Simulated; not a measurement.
# BeSiH (quartet): trial inputs and their diagnosis at distance Si1–H3 = 1.331 Å

4 inputs are run for BeSiH (quartet) as typed; the log has to tell whether the result can be used and what must change.

The runs use an electronic-structure code, Gaussian basis; the settings change from run to run.

17 further runs of the same task are left out: 13 that didn't finish, 4 set aside as unsound or not needed. Runs told in other sessions of the task aren't counted.

**1. What is computed**

The geometry derives from a PBE0/def2-TZVP stationary point (not a proven minimum). One bond is set to the value named and the two fragments are kept rigid.

3 atoms, charge 0, spin multiplicity 4.

Atoms are counted from 1 here; the program's logs count them from 0.

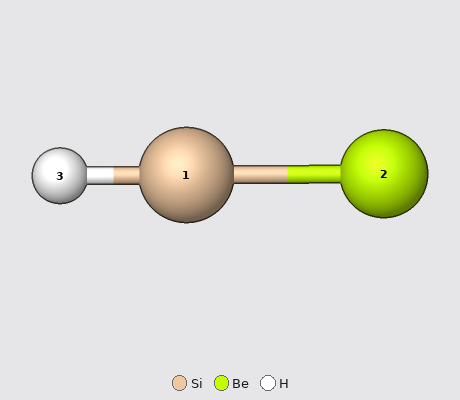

The structure; silicon light orange, beryllium green, hydrogen white; atoms are numbered from 1 in the order of the file.

**2. Attempt 1**

The input, in.yaml:

```yaml
crystal:
  periodic: [false, false, false]
  atoms:
    - {symbol: Si, position_ang: [0.000000, 0.000000, 0.249400]}
    - {symbol: Be, position_ang: [0.000000, 0.000000, -1.829800]}
    - {symbol: H, position_ang: [0.000000, 0.000000, 1.580400]}
basis:
  gaussian: {orbitals: 6-31G}
magnetization: {spin_polarized: false, initial_magnetization: 3}
correlation: {method: fic_mrcisd_q, electrons: all}
accuracy: high
```

Run with:

```bash
> dft run in.yaml --threads 1 --pin off --events-out ev --progress --plain --max-ram 2393MiB
```

The log of the run:

```text
Error: this correlation method needs an active space: name one as the reference
```

Wall time 0.03 s (1 thread of Arm Neoverse V1, shared host).

What is wrong: The run was refused. This method needs an active space and has none. To mend it, add an active_space block.

**3. Attempt 2**

The input, in.yaml:

```yaml
crystal:
  periodic: [false, false, false]
  atoms:
    - {symbol: Si, position_ang: [0.000000, 0.000000, 0.249400]}
    - {symbol: Be, position_ang: [0.000000, 0.000000, -1.829800]}
    - {symbol: H, position_ang: [0.000000, 0.000000, 1.580400]}
basis:
  gaussian: {orbitals: 6-31G}
magnetization: {spin_polarized: false, initial_magnetization: 3}
correlation: {active_space: {ras: {orbitals: [2, 3, 13], electrons: 8, max_holes: 2, max_particles: 2}, fixed_orbitals: true}}
scf: {lower_state_search: light}
```

The command is unchanged.

The log of the run:

```text
Functional definition: HF
  name "HF"
  cite "Fock, Z. Phys. 61, 126 (1930) doi:10.1007/BF01340294"
  parent pbe
  exchange = exact_x
  correlation = 0
297 factors; integrals over basis functions are off by at most 2.2e-4 eV
mean field evaluation 1: about -8270.8101 eV, gradient 7.1e0 eV
mean field evaluation 2: about -8270.8162 eV, gradient 7.1e0 eV
mean field evaluation 4: about -8271.9196 eV, gradient 1.0e0 eV
mean field evaluation 8: about -8271.9494 eV, gradient 2.1e-3 eV
mean field -8271.94935648 eV, -303.9885319218 hartree, gradient 8.5e-6 eV, S^2 3.750000; 0 other end points of the search recorded, 0 dependent functions left out
reference -8271.94935648 eV, -303.9885319218 hartree; 11, 8 occupied and 13, 16 virtual orbitals, 297 factors
Error: 8 electrons in 18 orbitals form no window around the highest filled level of the reference
```

It took 0.21 s on 1 thread of Arm Neoverse V1, shared host.

What is wrong: The run stopped with an error. The electron count of the restricted space is wrong. Cure: count the correlated electrons again.

**4. Attempt 3**

The input, in.yaml:

```yaml
crystal:
  periodic: [false, false, false]
  atoms:
    - {symbol: Si, position_ang: [0.000000, 0.000000, 0.249400]}
    - {symbol: Be, position_ang: [0.000000, 0.000000, -1.829800]}
    - {symbol: H, position_ang: [0.000000, 0.000000, 1.580400]}
basis:
  gaussian: {orbitals: "6-31G*"}
magnetization: {spin_polarized: false, initial_magnetization: 3}
correlation: {active_space: {ras: {orbitals: [2, 3, 25], electrons: 8, max_holes: 2, max_particles: 2}, fixed_orbitals: true}}
```

Same command.

The log of the run:

```text
Functional definition: HF
  name "HF"
  cite "Fock, Z. Phys. 61, 126 (1930) doi:10.1007/BF01340294"
  parent pbe
  exchange = exact_x
  correlation = 0
338 factors; integrals over basis functions are off by at most 7.0e-4 eV
mean field evaluation 1: about -8271.1193 eV, gradient 7.7e0 eV
mean field evaluation 2: about -8271.1833 eV, gradient 7.8e0 eV
mean field evaluation 4: about -8272.3436 eV, gradient 1.2e0 eV
mean field evaluation 8: about -8272.3931 eV, gradient 9.1e-2 eV
mean field evaluation 16: about -8272.3932 eV, gradient 2.2e-6 eV
mean field -8272.39322147 eV, -304.0048436595 hartree, gradient 2.2e-6 eV, S^2 3.750000; 0 other end points of the search recorded, 0 dependent functions left out
reference -8272.39322147 eV, -304.0048436595 hartree; 11, 8 occupied and 25, 28 virtual orbitals, 338 factors
Error: 8 electrons in 30 orbitals form no window around the highest filled level of the reference
```

Wall time 0.21 s (1 thread of Arm Neoverse V1, shared host).

What is wrong: The run stopped with an error. The electron count of the restricted space is wrong. To mend it, count the correlated electrons again.

**5. Attempt 4**

The input, in.yaml:

```yaml
crystal:
  periodic: [false, false, false]
  atoms:
    - {symbol: Si, position_ang: [0.050000, 0.300000, -1.829800]}
    - {symbol: Be, position_ang: [0.000000, 0.000000, -1.829800]}
    - {symbol: H, position_ang: [0.000000, 0.000000, 1.580400]}
basis:
  gaussian: {orbitals: 6-31G}
magnetization: {spin_polarized: true, initial_magnetization: 3}
correlation: {method: ccsd_t, electrons: outside_noble_gas}
scf: {omitted_lower_state_checks: [cluster_reference]}
output: {forces: true}
```

Launched as before.

The log of the run (excerpt; [...] marks lines left out):

```text
Functional definition: HF
  name "HF"
  cite "Fock, Z. Phys. 61, 126 (1930) doi:10.1007/BF01340294"
  parent pbe
[...]
303 factors; integrals over basis functions are off by at most 2.1e-4 eV
[...]
a density is far from that of the atoms, so the factors are made again for it
338 factors; integrals over basis functions are off by at most 2.1e-4 eV
[...]
mean field -7556.74566959 eV, -277.7052812114 hartree, gradient 8.7e-7 eV, S^2 3.751342; 7 other end points of the search recorded, 0 dependent functions left out
6 core orbitals not correlated: weight in the atoms' cores, before any rotation towards them, 0.607 or more for the frozen orbitals, at most 0.112 for the correlated occupied ones
reference -7556.74566959 eV, -277.7052812114 hartree; 5, 2 occupied and 13, 16 virtual orbitals, 338 factors
second order -0.61960966 eV of doubles, -0.00000000 eV of singles
cycle   1  -0.77763022 eV  change   -1.6e-1 eV  update   3.3e-2
[...]
cycle  20  -0.85550253 eV  change  -7.2e-10 eV  update   4.1e-9
perturbative correction -0.00753309 eV, -0.0002768360 hartree
[...]
Total energy: -7557.60870522 eV, -277.7369971857 hartree
Atom 0 at     0.050000     0.300000    -1.829800 Å, force   804.266437  4825.598622     0.221873 eV/Å
Atom 1 at     0.000000     0.000000    -1.829800 Å, force  -804.269690 -4825.618139    -0.223269 eV/Å
Atom 2 at     0.000000     0.000000     1.580400 Å, force     0.003253     0.019517     0.001395 eV/Å
Dipole moment:    -0.005875    -0.035253    -0.001757 e Å
Checks for a lower state left out: cluster_reference
```

Run time: 1.2 s. Hardware: 1 thread of Arm Neoverse V1, shared host.

**Diagnosis.** The run converged, which proves nothing about the input. One atom lies on top of another. The shortest distance is 0.30 Å, against 1.33 Å in the geometry of step 1. Its energy belongs to another geometry. Fix: restore its position.

**6. How the runs ended**

| attempt | level | ended | cause | time |
| --- | --- | --- | --- | --- |
| 1 | 'fic_mrcisd_q'/6-31G | refused | this method needs an active space and has none | 0.03 s |
| 2 | CISD/6-31G | stopped by an error | the electron count of the restricted space is wrong | 0.21 s |
| 3 | CISD/6-31G* | stopped by an error | the electron count of the restricted space is wrong | 0.21 s |
| 4 | CCSD(T) on UHF/6-31G | converged | one atom lies on top of another | 1.2 s |

1 refused, 2 stopped by an error, 1 converged. The input that converges on a wrong geometry or spin is the dangerous one: no error points at it, so geometry and ⟨S²⟩ have to be checked.
